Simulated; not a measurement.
# CoH4Br: from a guess to a relaxed structure

The task: take a trial cell of CoH4Br to zero force and stress.

Computed with an electronic-structure code (DFT PBE, scalar-relativistic, plane waves, PAW, unless a step's input says otherwise).

## 1. Starting point

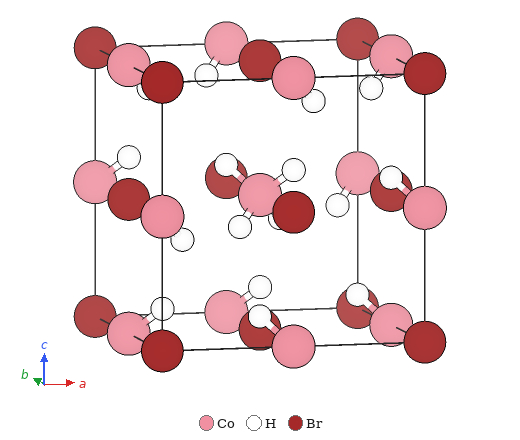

The starting structure, seen slightly off an axis (cobalt pink, hydrogen white, bromine red). Atoms on the faces are drawn again on the opposite ones. The cell drawn here is the conventional one.

Coordinates:

```cif
data_structure
_symmetry_space_group_name_H-M 'P 1'
_symmetry_Int_Tables_number 1
_cell_length_a 4.7666
_cell_length_b 4.7666
_cell_length_c 4.7666
_cell_angle_alpha 60.000
_cell_angle_beta 60.000
_cell_angle_gamma 60.000
_cell_volume 76.58
loop_
_atom_site_label
_atom_site_type_symbol
_atom_site_fract_x
_atom_site_fract_y
_atom_site_fract_z
_atom_site_occupancy
Co1 Co 0.50000 0.50000 0.50000 1
H1 H 0.19275 0.60242 0.60242 1
H2 H 0.60242 0.60242 0.60242 1
H3 H 0.60242 0.19275 0.60242 1
H4 H 0.60242 0.60242 0.19275 1
Br1 Br 0.00000 0.00000 0.00000 1
```

The cell is invented: species swapped into a database cell of RbBH4 (F-43m, No. 216), with Br on the Rb sites and Co on the B sites. Lengths come from tabulated atomic sizes and are only a guess.

## 2. A first look at the guess

File input.yaml:

```yaml
crystal:
  lattice:
    - [0.0, 3.37052652, 3.37052652]
    - [3.37052652, 0.0, 3.37052652]
    - [3.37052652, 3.37052652, 0.0]
  atoms:
    - { symbol: Co, position: [0.5, 0.5, 0.5], spin: 3.0 }
    - { symbol: H, position: [0.19275439, 0.6024152, 0.6024152] }
    - { symbol: H, position: [0.6024152, 0.6024152, 0.6024152] }
    - { symbol: H, position: [0.6024152, 0.19275439, 0.6024152] }
    - { symbol: H, position: [0.6024152, 0.6024152, 0.19275439] }
    - { symbol: Br, position: [0.0, 0.0, 0.0] }
basis:
  ecutwfc: 420
kpoints:
  mp_grid: { grid: [4, 4, 4] }
hamiltonian:
  xc: pbe
scf:
  occupations: { method: gaussian, width: 0.1 }
  lower_state_search: "off"
output:
  forces: true
  stress: true
  eigenvalues: true
  populations: true
magnetization:
  spin_polarized: true
```

The run is started by

```bash
$ dft run input.yaml --threads 1 --pin off --max-ram 2048MiB --backend cpu --events-out ev --progress --plain --runs-dir out
```

Log, shortened:

```text
[...]
SCF converged after 16 iterations
Magnetization: 0.0000 μB (14.0000 up, 14.0000 down)
Absolute magnetization: 0.0000 μB (∫|ρ↑−ρ↓|, with the PAW one-centre terms)
Spin contamination: 0.0000 ħ² per cell (⟨S²⟩ above its minimum at these occupations)
Per-site moments (μB) at R_I (Å): [(2.1051918317315798e-7, 0.49326096991969476), (-3.0151937695490264e-8, 0.4932609699196949), (-3.015193765484306e-8, 0.49326096991969476), (-3.0151937635820855e-8, 0.4932609699196949), (-3.015193772310691e-8, 0.4932609699196949), (-1.5529050162795854e-8, [...]
Free energy (F): -7965.828965 eV
[...]
E sigma→0 (E₀):  -7965.828965 eV
Fermi energy:    2.445206 eV
[...]
  atom   4  H     -4.33032718     4.33032718    -4.33032718
  atom   5  H     -4.33032718    -4.33032718     4.33032718
  atom   6  Br     0.00000000    -0.00000000     0.00000000
[...]
--- Stress (GPa, compression-positive) ---
       23.650366       0.000000      -0.000000
       -0.000000      23.650366       0.000000
       -0.000000       0.000000      23.650366
  P = ⅓ Tr σ = 23.6504 GPa (236.504 kbar)
--- Band table (eV; the first three rows and the last of 16) ---
[... band rows left out ...]
[...]
--- Löwdin populations: 6 sites ---
  site symbol       q [e]    m [muB]
     0     Co     16.5329     0.0000
     1      H      0.9745    -0.0000
     2      H      0.9745    -0.0000
     3      H      0.9745    -0.0000
     4      H      0.9745    -0.0000
     5     Br      7.4124    -0.0000
  spilling = 0.005603 (of n_electrons = 28.000000)
```

It took 6.1 s on 1 thread of Arm Neoverse V2, shared host; peak memory 0.37 GiB.

Site by site:

```
atom  Löwdin electrons
 Co1             16.53
  H2              0.97
  H3              0.97
  H4              0.97
  H5              0.97
 Br6              7.41
```

The Löwdin counts miss 0.16 of the 28 electrons, which the atomic orbitals do not span, so they are no charges.

From the probe: pressure 23.7 GPa, largest force 7.50 eV/Å, gap on this mesh 1.31 eV. A guess like this is first relaxed loosely on the coarse mesh.

## 3. Coarse relaxation

Changes to input.yaml since step 2:

```diff
@@ -28 +28,6 @@
   spin_polarized: true
+relax:
+  adjacent_minimum: "off"
+  f_tol: 0.04
+  max_steps: 70
+  cell: { stress_tol: 0.4 }
```

The run is started by

```bash
$ dft run input.yaml --threads 1 --pin off --max-ram 2048MiB --backend cpu --events-out ev --progress --plain --runs-dir out
```

Log:

```text
Warning: RAYON_NUM_THREADS=1 ignored (pool sized by the plan → 1); use --threads N
Engine: dft, aarch64-unknown-linux-gnu
Pseudopotentials: kind: paw
Pseudopotential: Co, paw, valence charge 17, recommended cutoff 420 eV (normal), Co.paw
Pseudopotential: H, paw, valence charge 1, recommended cutoff 420 eV (normal), H.paw
Pseudopotential: Br, paw, valence charge 7, recommended cutoff 420 eV (normal), Br.paw
Functional definition: PBE
  parameter kappa = 0.804
  parameter beta = 0.06672455060314922
  exchange = pbe_x(kappa = kappa, mu = beta*pi^2/3)
  correlation = pbe_c(beta = beta)
Crystal: 6 atoms, lattice volume = 76.581 Å³
Basis set: ecut = 420 eV, 1459 PW (Γ), exchange–correlation on 64×64×64 points (8 copies of the dense FFT grid, shifted against one another)
Bands: 22, of which v1, the nominal top of the filled ones, is band 14 counted from 1 (13 counted from 0)
Symmetry: 24 space group operations
Space group: F-43m (ITA 216), of the structure as read, at distance tolerance 4.2e-5 Å
Magnetic group: BNS 216.74 (UNI 1576), of the structure as read, at distance tolerance 4.2e-5 Å
k-points: 8 of 64 (time reversal used)
Non-local potential: Co, projectors of the file, l = 0: 3, l = 1: 2, l = 2: 3, l = 3: 1
Non-local potential: H, projectors of the file, l = 0: 2, l = 1: 1
Non-local potential: Br, projectors of the file, l = 0: 2, l = 1: 2, l = 2: 2
PAW form: soft (Blöchl's): semilocal exchange-correlation on the pseudo side does not see the compensation charge
PAW one-centre angular grid: Co, 590 points (default); XC on 64 Gauss nodes
PAW one-centre angular grid: H, 110 points (default); XC on 64 Gauss nodes
PAW one-centre angular grid: Br, 110 points (default); XC on 64 Gauss nodes
Initial density: superposition of atomic densities (chi_scale 0.1, normalization cell, long waves kept (reshape's long-wave potential 0.00 eV rms))
Starting moments: Σ|m| = 3 μB on 1 of 6 sites
Initial wavefunctions: pseudopotential atomic-orbital guess
Functional: x = pbe(κ = 0.804, μ = 0.2195149727645171), c = pbe(β = 0.06672455060314922)
SCF iter   1: F=—  HF=-7979.050066 eV  |F-HF|=—  |Δ(HF+E_count)|=         —  Δρ=3.17e-1 (↑8.72e-2 ↓3.17e-1)  dr2=1.47e2  dr2_m=1.40e1  M=0.000 μB ∫|m|=0.570 μB  β_m=0.30  ethr=3.10e-3  ⟨swp⟩=5.9  Hψ=1739  notcnv=0  defer=3
preconditioner: auto → none  [insulator: Δε(μ)=0.875 eV  Ē_g=13.584 eV  σ=0.100 eV  W_gap=1.00  n_scr=14 (ndim 8)  ℏωp=19.0 eV  f_vac=0.031  D(μ)=0.00/eV (n_scr^D=0)  ε∞_Penn≈3.0]
SCF iter   2: F=—  HF=-7996.941314 eV  |F-HF|=—  |Δ(HF+E_count)|=    1.79e1  Δρ=4.00e-1 (↑4.00e-1 ↓2.35e-1)  dr2=2.60e2  dr2_m=5.11e0  M=2.118 μB ∫|m|=2.228 μB  β_m=0.30  ethr=3.10e-3  ⟨swp⟩=5.4  Hψ=1174  notcnv=0  defer=32
preconditioner: auto → Kerker (q_TF=auto, 2.307 Å⁻¹)  [metal: Δε(μ)=0.060 eV  Ē_g=10.456 eV  σ=0.100 eV  W_gap=0.32  n_scr=14 (ndim 8)  ℏωp=18.0 eV  f_vac=0.044  D(μ)=2.28/eV (n_scr^D=14)]
spin=Collinear: Kerker preconditioning applied to the charge; magnetization (m = ρ↑ − ρ↓) channel mixes plain (no charge-response kernel on spin).
SCF iter   3: F=—  HF=-7965.176856 eV  |F-HF|=—  |Δ(HF+E_count)|=    3.18e1  Δρ=1.49e-1 (↑1.15e-1 ↓1.49e-1)  dr2=4.01e0  dr2_m=1.16e1  M=0.000 μB ∫|m|=0.939 μB  β_m=0.30  ethr=3.10e-3  ⟨swp⟩=4.0  Hψ=1048  notcnv=0  defer=44
Mixer restart at iter 3: flushing history
spin-set hold released at iteration 3 (the charge has settled, or the pull on large starting moments outlasts its swing): the magnetisation degrees of freedom join the quasi-Newton model from the next iteration; the mixer history was flushed
SCF iter   4: F=—  HF=-7965.439497 eV  |F-HF|=—  |Δ(HF+E_count)|=   2.63e-1  Δρ=1.01e-1 (↑9.42e-2 ↓1.01e-1)  dr2=1.94e0  dr2_m=6.35e0  M=0.000 μB ∫|m|=0.797 μB  β_m=0.65  ethr=3.10e-3  ⟨swp⟩=3.0  Hψ=640  notcnv=0  defer=49
SCF iter   5: F=—  HF=-7966.720292 eV  |F-HF|=—  |Δ(HF+E_count)|=    1.28e0  Δρ=7.08e-2 (↑4.70e-2 ↓7.08e-2)  dr2=6.80e0  dr2_m=1.01e-1  M=-0.000 μB ∫|m|=0.223 μB  β_m=0.46  ethr=3.10e-3  ⟨swp⟩=2.7  Hψ=816  notcnv=0  defer=49
SCF iter   6: F=—  HF=-7965.766102 eV  |F-HF|=—  |Δ(HF+E_count)|=   9.54e-1  Δρ=1.10e-2 (↑1.10e-2 ↓4.68e-3)  dr2=6.89e-2  dr2_m=2.51e-2  M=0.000 μB ∫|m|=0.198 μB  β_m=0.73  ethr=3.10e-3  ⟨swp⟩=2.4  Hψ=778  notcnv=0  defer=46
SCF iter   7: F=—  HF=-7965.807550 eV  |F-HF|=—  |Δ(HF+E_count)|=   4.14e-2  Δρ=5.79e-3 (↑5.79e-3 ↓2.21e-3)  dr2=2.98e-2  dr2_m=4.54e-3  M=0.000 μB ∫|m|=0.089 μB  β_m=0.87  ethr=2.46e-4  ⟨swp⟩=2.6  Hψ=662  notcnv=0  defer=52
SCF iter   8: F=—  HF=-7965.825060 eV  |F-HF|=—  |Δ(HF+E_count)|=   1.75e-2  Δρ=2.35e-3 (↑2.35e-3 ↓1.65e-3)  dr2=9.17e-3  dr2_m=1.29e-4  M=0.000 μB ∫|m|=0.014 μB  β_m=0.89  ethr=1.06e-4  ⟨swp⟩=2.1  Hψ=514  notcnv=0  defer=52
SCF iter   9: F=—  HF=-7965.827837 eV  |F-HF|=—  |Δ(HF+E_count)|=   2.78e-3  Δρ=1.32e-3 (↑1.32e-3 ↓1.20e-3)  dr2=3.51e-3  dr2_m=2.74e-6  M=0.000 μB ∫|m|=0.001 μB  β_m=0.94  ethr=3.27e-5  ⟨swp⟩=2.1  Hψ=508  notcnv=0  defer=52
SCF iter  10: F=—  HF=-7965.828616 eV  |F-HF|=—  |Δ(HF+E_count)|=   7.79e-4  Δρ=3.40e-4 (↑3.40e-4 ↓3.32e-4)  dr2=2.48e-4  dr2_m=2.24e-7  M=0.000 μB ∫|m|=0.000 μB  β_m=0.82  ethr=1.25e-5  ⟨swp⟩=1.7  Hψ=362  notcnv=0  defer=52
SCF iter  11: F=—  HF=-7965.828840 eV  |F-HF|=—  |Δ(HF+E_count)|=   2.24e-4  Δρ=1.79e-4 (↑8.07e-5 ↓1.79e-4)  dr2=5.86e-5  dr2_m=2.54e-6  M=0.000 μB ∫|m|=0.002 μB  β_m=0.91  ethr=8.86e-7  ⟨swp⟩=2.0  Hψ=438  notcnv=0  defer=52
SCF iter  12: F=—  HF=-7965.828956 eV  |F-HF|=—  |Δ(HF+E_count)|=   1.16e-4  Δρ=3.30e-5 (↑2.34e-5 ↓3.30e-5)  dr2=4.23e-6  dr2_m=2.39e-7  M=0.000 μB ∫|m|=0.001 μB  β_m=0.96  ethr=2.09e-7  ⟨swp⟩=2.0  Hψ=453  notcnv=0  defer=52
SCF iter  13: F=—  HF=-7965.828964 eV  |F-HF|=—  |Δ(HF+E_count)|=   8.27e-6  Δρ=7.86e-6 (↑7.86e-6 ↓7.69e-6)  dr2=5.49e-7  dr2_m=2.66e-9  M=0.000 μB ∫|m|=0.000 μB  β_m=0.98  ethr=1.51e-8  ⟨swp⟩=2.1  Hψ=433  notcnv=0  defer=52
iter 14 did not close the SCF: its close was put off for a magnetic moment that had not settled (scf_convergence_deferred on its scf_iter line)
SCF iter  14: F=-7965.828965 eV  HF=-7965.828965 eV  |F-HF|=5.46e-8  |Δ(HF+E_count)|=   6.13e-7  Δρ=3.79e-6 (↑3.79e-6 ↓2.98e-6)  dr2=6.16e-8  dr2_m=2.92e-9  M=0.000 μB ∫|m|=0.000 μB  β_m=0.99  ethr=3.57e-10  ⟨swp⟩=10.6  Hψ=2104  notcnv=0
iter 15 did not close the SCF: its close was put off for a magnetic moment that had not settled (scf_convergence_deferred on its scf_iter line)
SCF iter  15: F=-7965.828965 eV  HF=-7965.828965 eV  |F-HF|=5.21e-9  |Δ(HF+E_count)|=   7.08e-8  Δρ=1.98e-6 (↑1.98e-6 ↓1.45e-6)  dr2=7.41e-9  dr2_m=5.49e-11  M=0.000 μB ∫|m|=0.000 μB  β_m=0.99  ethr=2.20e-10  ⟨swp⟩=2.9  Hψ=1220  notcnv=0
SCF iter  16: F=-7965.828965 eV  HF=-7965.828965 eV  |F-HF|=2.27e-11  |Δ(HF+E_count)|=  1.56e-10  Δρ=1.56e-7 (↑1.08e-7 ↓1.56e-7)  dr2=3.56e-11  dr2_m=6.97e-13  M=0.000 μB ∫|m|=0.000 μB  ethr=2.65e-11  ⟨swp⟩=1.4  Hψ=886  notcnv=0
WARN: the starting moments were not kept: the SCF closed with an absolute magnetisation of 5.5e-7 μB, where they sum to 3 μB in size (1 site). That is at most 0.1 of that sum. Measured as dr2_m measures the in/out step, that magnetisation stands 2.7e-13 eV from none, at or under the dr2_threshold of 1.0e-7 eV: it is no larger than a step whose dr2_m would equal this threshold. The system may hold no moment; this SCF shows only that its start led to no more than that. To try another start: raise the starting moments (crystal.atoms[].spin, magnetization.per_species, magnetization.initial_magnetization, or on a non-collinear deck that types none of these the spinor_matrix: blocks that start its atoms; where the total moment is fixed, keep their sum and leave initial_magnetization as it is; typed ones take the place of any that the run laid by itself, positive ones on a crystal's lanthanoids without a Hubbard term where scf.initial_density.shell_occupations: [] is typed) or, if the notice of its spin-set hold's release reads "site moments contracting" or "site moments show no strong build", lengthen the hold (scf.mixing.spin_hold: { on: { confirm: 4 } }). Each may lead to a state that holds a moment. A second SCF, from the converged charge density, with the starting moments and any scf.initial_density.shell_occupations laid on it anew, would have followed, and was not run: the deck does not ask for one (magnetization.retry_lost_moments is false, the default). To let it run, set magnetization.retry_lost_moments: true and run the deck again, where that key's refused combinations let it; where memory then withholds it, that run's warning says so.
SCF 1 converged in 16 iterations: F = -7965.828965 eV  dr2 = 3.56e-11
relax step   1: F+E_penalty+E_count = -7965.82896486 eV  Δ(F+E_penalty+E_count) = +0.000e0 eV  max|allowed force component| = 4.330e0 eV/Å  Δτ_max = 0.0000 Å  P = +23.650 GPa  Ω = 76.581 Å³  (16 SCF iters, dr2 threshold 1.00e-7 eV, accepted)
[... 22 lines left out ...]
relax step   2: F+E_penalty+E_count = -7967.99882759 eV  Δ(F+E_penalty+E_count) = -2.170e0 eV  max|allowed force component| = 2.023e0 eV/Å  Δτ_max = 0.1250 Å  P = +13.333 GPa  Ω = 72.323 Å³  energy of the carried Pulay correction = +5.687e-3 eV  (11 SCF iters, dr2 threshold 6.00e-7 eV, accepted)
[... 19 lines left out ...]
relax step   3: F+E_penalty+E_count = -7968.81155077 eV  Δ(F+E_penalty+E_count) = -8.127e-1 eV  max|allowed force component| = 6.435e-1 eV/Å  Δτ_max = 0.0583 Å  P = +3.193 GPa  Ω = 78.538 Å³  energy of the carried Pulay correction = -2.507e-3 eV  (12 SCF iters, dr2 threshold 6.00e-7 eV, accepted)
[... 17 lines left out ...]
relax step   4: F+E_penalty+E_count = -7968.93902708 eV  Δ(F+E_penalty+E_count) = -1.275e-1 eV  max|allowed force component| = 1.881e-1 eV/Å  Δτ_max = 0.0484 Å  P = +0.558 GPa  Ω = 77.541 Å³  energy of the carried Pulay correction = -1.238e-3 eV  (10 SCF iters, dr2 threshold 6.00e-7 eV, accepted)
[... 18 lines left out ...]
relax step   5: F+E_penalty+E_count = -7968.95974953 eV  Δ(F+E_penalty+E_count) = -2.072e-2 eV  max|allowed force component| = 5.529e-2 eV/Å  Δτ_max = 0.0261 Å  P = +0.036 GPa  Ω = 75.656 Å³  energy of the carried Pulay correction = +1.209e-3 eV  (11 SCF iters, dr2 threshold 6.00e-7 eV, accepted)
[... 16 lines left out ...]
relax step   6: F+E_penalty+E_count = -7968.96496663 eV  Δ(F+E_penalty+E_count) = -5.217e-3 eV  max|allowed force component| = 3.979e-3 eV/Å  Δτ_max = 0.0159 Å  P = -0.040 GPa  Ω = 74.142 Å³  energy of the carried Pulay correction = +3.218e-3 eV  (10 SCF iters, dr2 threshold 1.91e-7 eV, accepted)
[... 10 lines left out ...]
relax step   7: F+E_penalty+E_count = -7968.96316565 eV  Δ(F+E_penalty+E_count) = +1.801e-3 eV  max|allowed force component| = 3.995e-3 eV/Å  Δτ_max = 0.0000 Å  P = -0.141 GPa  Ω = 74.142 Å³  stress off target by 1.41e-1 GPa  SCF on the basis re-selected at this cell (its energy is not comparable with the rows above)  (5 SCF iters)
basis re-selected at this cell: Δ(F+E_penalty+E_count) = +1.801e-3 eV, ΔP = -0.100 GPa vs the last step (what re-selecting the basis moved, of the pressure what is left beyond the Pulay correction that the steps carried, after the strain that the cell walked since its last selection, with what the two solves' SCF thresholds leave and, on support functions, any second-order correction that the steps lacked; it is no measure of the basis error at this ecutwfc). This SCF's stress stands 1.41e-1 GPa from its target on what of the cell is left free (relax.cell.stress_tol is 4.00e-1 GPa) and its largest allowed force component is 3.99e-3 eV/Å (relax.f_tol is 4.00e-2 eV/Å): within both
SCF converged after 5 iterations
Magnetization: -0.0000 μB (14.0000 up, 14.0000 down)
Absolute magnetization: 0.0000 μB (∫|ρ↑−ρ↓|, with the PAW one-centre terms)
Spin contamination: 0.0000 ħ² per cell (⟨S²⟩ above its minimum at these occupations)
Per-site moments (μB) at R_I (Å): [(-3.667920017130817e-6, 0.5996645381201464), (5.332328899373467e-7, 0.5996645381201466), (5.332328898862576e-7, 0.5996645381201464), (5.332328897696961e-7, 0.5996645381201466), (5.332328899253084e-7, 0.5996645381201466), (1.8967323888520761e-6, 1.1397322206923755)]
Free energy (F): -7968.963166 eV
Harris-Foulkes:  -7968.963166 eV  (|F-HF|=3.79e-9)
Internal energy: -7968.962680 eV  (E = F + TS)
E sigma→0 (E₀):  -7968.962923 eV
Entropy (-TS):   -0.000486 eV (-0.081 meV/atom)
Fermi energy:    2.722107 eV
--- Per-component energies (eV) ---
  E_band       = -535.500616
  E_kinetic    = 642.924526
  E_local      = -5047.424421  (includes V_loc(G=0)·N_el)
  E_nonlocal   = 529.686675
  E_hartree    = 2099.434308
  E_xc         = -455.748128
  E_vxc        = -350.279063  (∫ρ·V_xc dr)
  E_paw        = -3766.816089  (= ΣΔE_a)
  E_vpaw       = -509.271367  (= ΣTr[D̂ρ^β])
  E_aug_tail   = -0.004272  (compensation charges beyond the density's cutoff)
  E_ewald      = -1971.015278
  E_smearing   = -0.000486  (= −TS)
  E_closure    = -0.000000  (closes the sum)
  Σ components = -7968.963166   (vs F -7968.963166, Δ=0.00e0)
--- Forces (eV/Å), atoms counted from 1 ---
  atom   1  Co     0.00000000     0.00000000     0.00000000
  atom   2  H      0.00399482    -0.00399482    -0.00399482
  atom   3  H      0.00399482     0.00399482     0.00399482
  atom   4  H     -0.00399482     0.00399482    -0.00399482
  atom   5  H     -0.00399482    -0.00399482     0.00399482
  atom   6  Br     0.00000000    -0.00000000    -0.00000000
  max |Σ_I F_I| component: 5.87e-17 eV/Å
--- Stress (GPa, compression-positive) ---
       -0.140531      -0.000000      -0.000000
       -0.000000      -0.140531       0.000000
       -0.000000       0.000000      -0.140531
  P = ⅓ Tr σ = -0.1405 GPa (-1.405 kbar)
--- Band table (eV; the first three rows and the last of 16) ---
  k-point 0 ↑: bands = ["-91.9764", "-55.2857", "-55.2857", "-55.2857", "-11.4669", "-2.5340", "-0.5981", "-0.5981", "-0.5981", "0.9385", "0.9385", "0.9385", "1.6448", "1.6448", "4.9186", "4.9186", "4.9186", "10.1105", "10.3510", "10.3510", "10.3510", "12.3052"]
  k-point 1 ↑: bands = ["-91.9764", "-55.2857", "-55.2857", "-55.2857", "-11.3872", "-2.8953", "-0.8441", "-0.6021", "-0.6021", "0.6740", "0.6740", "1.6782", "2.0050", "2.0050", "3.9644", "4.5526", "4.5526", "9.4980", "10.7919", "10.7919", "12.5075", "13.8300"]
  k-point 2 ↑: bands = ["-91.9764", "-55.2858", "-55.2857", "-55.2857", "-11.3040", "-3.2383", "-0.9429", "-0.6103", "-0.6103", "0.5202", "0.5202", "2.2825", "2.2825", "2.5584", "2.8857", "4.1818", "4.1818", "10.1734", "12.3135", "12.3135", "12.4208", "13.4929"]
  k-point 7 ↓: bands = ["-91.9764", "-55.2857", "-55.2857", "-55.2857", "-11.2620", "-2.4305", "-2.1017", "-0.9798", "-0.4352", "0.4279", "1.0584", "1.0698", "1.7144", "2.3399", "3.9878", "4.3622", "5.2820", "9.7016", "11.3944", "13.5160", "13.9592", "14.4930"]
--- Relaxed structure (6 steps of the walk, 6 accepted, 1 SCFs on fresh bases) ---
  F+E_penalty+E_count = -7968.96316565 eV   max|allowed force component| = 3.995e-3 eV/Å   (the final SCF, on the basis selected at the relaxed cell)
  cell:  # Å, volume = 74.1418 Å³
    - [-1.0210322926535383e-32, 3.3343490995671616, 3.3343490995671616]
    - [3.3343490995671616, 2.505943745997644e-32, 3.3343490995671616]
    - [3.3343490995671616, 3.3343490995671616, 1.9250715196022392e-32]
  atoms:
    - { symbol: Co, position: [0.5, 0.5, 0.5] }
    - { symbol: H, position: [0.12242435038907074, 0.6258585498703096, 0.6258585498703095] }
    - { symbol: H, position: [0.6258585498703096, 0.6258585498703096, 0.6258585498703096] }
    - { symbol: H, position: [0.6258585498703096, 0.12242435038907074, 0.6258585498703095] }
    - { symbol: H, position: [0.6258585498703096, 0.6258585498703096, 0.12242435038907074] }
    - { symbol: Br, position: [-1.5718967502753473e-17, -1.5633188447874683e-17, -1.7434548600329086e-17] }
--- Löwdin populations: 6 sites ---
  site symbol       q [e]    m [muB]
     0     Co     16.4558    -0.0000
     1      H      1.0326     0.0000
     2      H      1.0326     0.0000
     3      H      1.0326     0.0000
     4      H      1.0326     0.0000
     5     Br      7.2800     0.0000
  spilling = 0.004786 (of n_electrons = 28.000000)
```

It took 31 s on 1 thread of Arm Neoverse V2, shared host; peak memory 0.39 GiB.

Step by step:

| step | energy from step 1 (eV/cell) | largest force component (eV/Å) | pressure (GPa) | volume (Å³) |
| --- | --- | --- | --- | --- |
| 1 | 0.0000 | 4.3303 | 23.65 | 76.58 |
| 2 | -2.1699 | 2.0227 | 13.33 | 72.32 |
| 3 | -2.9826 | 0.6435 | 3.19 | 78.54 |
| 4 | -3.1101 | 0.1881 | 0.56 | 77.54 |
| 5 | -3.1308 | 0.0553 | 0.04 | 75.66 |
| 6 | -3.1360 | 0.0040 | -0.04 | 74.14 |
| 7 | -3.1342 | 0.0040 | -0.14 | 74.14 |

Step 1 is the start. Step 7 repeats the geometry before it on a plane-wave basis chosen anew for that cell, so its energy need not be comparable with the rows above.

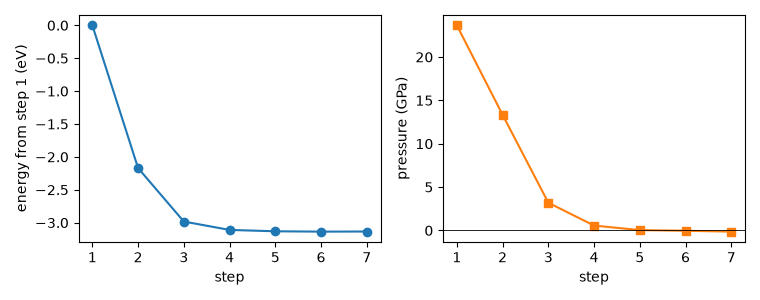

Energy and pressure along the relaxation.

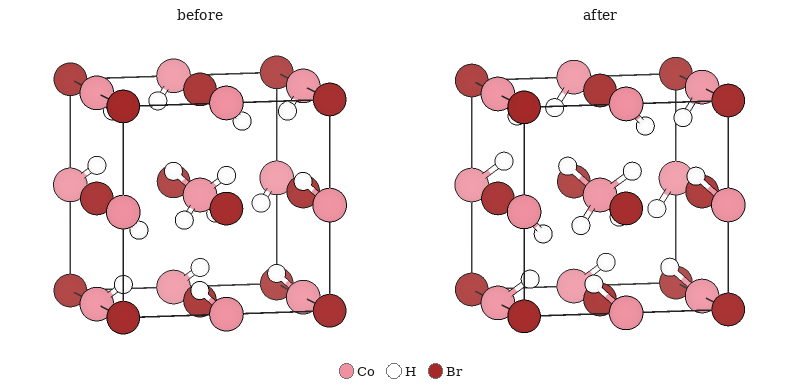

The structure before (left) and after (right) the relaxation, drawn at the same scale.

Lengths and angles in the start's conventional setting:

|  | before | after | change |
| --- | --- | --- | --- |
| a (Å) | 6.741 | 6.669 | -1.1 % |
| b (Å) | 6.741 | 6.669 | -1.1 % |
| c (Å) | 6.741 | 6.669 | -1.1 % |
| volume (Å³/atom) | 12.76 | 12.36 | -3.2 % |
| shortest distance (Å) | 1.196 | 1.454 | +21.6 % |
| space group (0.01 Å) | F-43m | F-43m | same |

Forces and stress were held to the start's 24 operations: a distortion of lower symmetry was not tested.

By site:

```csv
atom,Löwdin electrons
Co1,16.46
H2,1.03
H3,1.03
H4,1.03
H5,1.03
Br6,7.28
```

(Part 1 of 2 ends here.)
